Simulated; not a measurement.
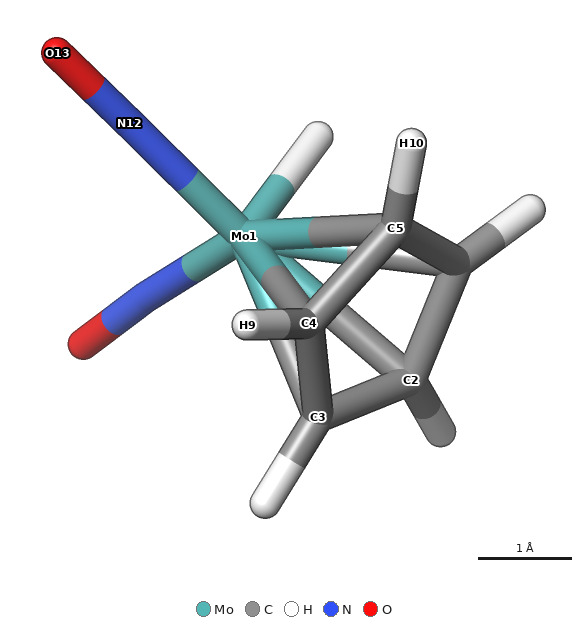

Figure 1. The structure (stick view, seen at a tilt; atoms are numbered from 1 in the order of the input). Sticks mark near contacts. Bond lengths as drawn: C–C 1.42 to 1.43 Å, C–H 1.09 Å, C–Mo 2.35 to 2.39 Å, H–Mo 1.69 Å, Mo–N 1.81 Å and N–O 1.16 Å.

**Single-point calculation, with input and output: C₅H₆MoN₂O₂**

- system: C₅H₆MoN₂O₂ (MoCp(NO)2H)
- method: RKS PBE-D4/def2-TZVP

The geometry comes from this level: PBE0-D4/def2-SVP.

Input file:
```yaml
crystal:
  periodic: [false, false, false]
  atoms:
    - {symbol: Mo, position_ang: [0.014713, 0.018136, -0.875232]}
    - {symbol: C, position_ang: [-1.273535, 0.084849, 1.120042]}
    - {symbol: C, position_ang: [-0.237755, 1.057961, 1.221887]}
    - {symbol: C, position_ang: [1.007563, 0.373918, 1.229422]}
    - {symbol: C, position_ang: [0.742529, -1.022927, 1.132901]}
    - {symbol: C, position_ang: [-0.664754, -1.196875, 1.064646]}
    - {symbol: H, position_ang: [-2.343829, 0.286321, 1.096609]}
    - {symbol: H, position_ang: [-0.377290, 2.135870, 1.295528]}
    - {symbol: H, position_ang: [1.991409, 0.834685, 1.310091]}
    - {symbol: H, position_ang: [1.487027, -1.818087, 1.121061]}
    - {symbol: H, position_ang: [-1.187142, -2.148486, 0.987937]}
    - {symbol: N, position_ang: [1.445101, -0.132547, -1.976336]}
    - {symbol: O, position_ang: [2.411345, -0.212255, -2.615269]}
    - {symbol: N, position_ang: [-0.849803, 1.155728, -1.988629]}
    - {symbol: O, position_ang: [-1.414739, 1.936867, -2.635811]}
    - {symbol: H, position_ang: [-0.750832, -1.353171, -1.488857]}
basis:
  gaussian: {orbitals: def2-TZVP, initial_orbitals: start.molden}
hamiltonian: {xc: pbe, dispersion: d4}
scf: {omitted_lower_state_checks: [starts]}
output: {orbitals: {seedname: orbitals}}
```

Run as:
```bash
dft run in.yaml --threads 4 --pin off --events-out ev --progress --plain --max-ram 4787MiB
```

What the program printed:
```
Functional definition: PBE
  name "PBE"
  cite "Perdew, Burke & Ernzerhof, Phys. Rev. Lett. 77, 3865 (1996) doi:10.1103/PhysRevLett.77.3865"
  parent pbe
  parameter kappa = 0.804
  parameter beta = 0.06672455060314922
  exchange = pbe_x(kappa = kappa, mu = beta*pi^2/3)
  correlation = pbe_c(beta = beta)
these checks for a lower state are left out or cut short: starts
2084 factors; their error is unknown
mean field evaluation 1: about -14204.7670 eV, gradient 1.3e1 eV
mean field evaluation 2: about -14205.0058 eV, gradient 2.7e-1 eV
mean field evaluation 4: about -14204.9631 eV, gradient 2.0e-3 eV
mean field -14204.96310834 eV, -522.0227657616 hartree, gradient 1.8e-5 eV, S^2 0.000000; 0 other end points of the search recorded, 0 dependent functions left out
reference -14204.96317502 eV, -522.0227682122 hartree; 40, 40 occupied and 315, 315 virtual orbitals, 2084 factors
Total energy: -14205.49744028 eV, -522.0424020984 hartree
Checks for a lower state left out: starts
```

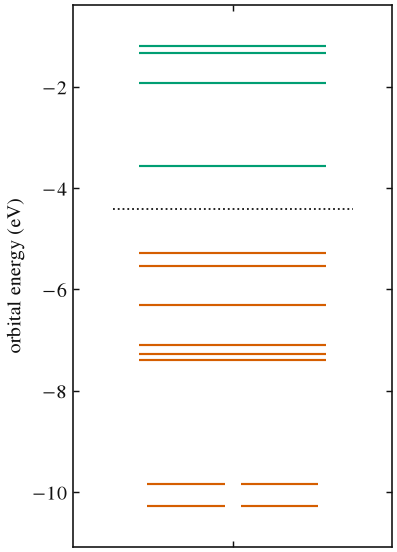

Figure 2. Orbital energies near the frontier; the dotted line parts filled from empty levels, and levels within 0.02 eV of each other stand side by side. Highest filled −5.28 eV, lowest empty −3.55 eV, 1.73 eV apart.

Results in brief:

- outcome: converged
- total energy: −14205.4974 eV
- mean-field energy: −14204.9632 eV
- dispersion energy: −0.5343 eV
- SCF solution under orbital rotations: stable
- HOMO: −5.28 eV
- LUMO: −3.55 eV
- hardware: 4 threads of Arm Neoverse V2, 23 GiB of memory available, shared host
- wall time: 7 s (CPU time 26 s)
- peak memory: 0.68 GiB
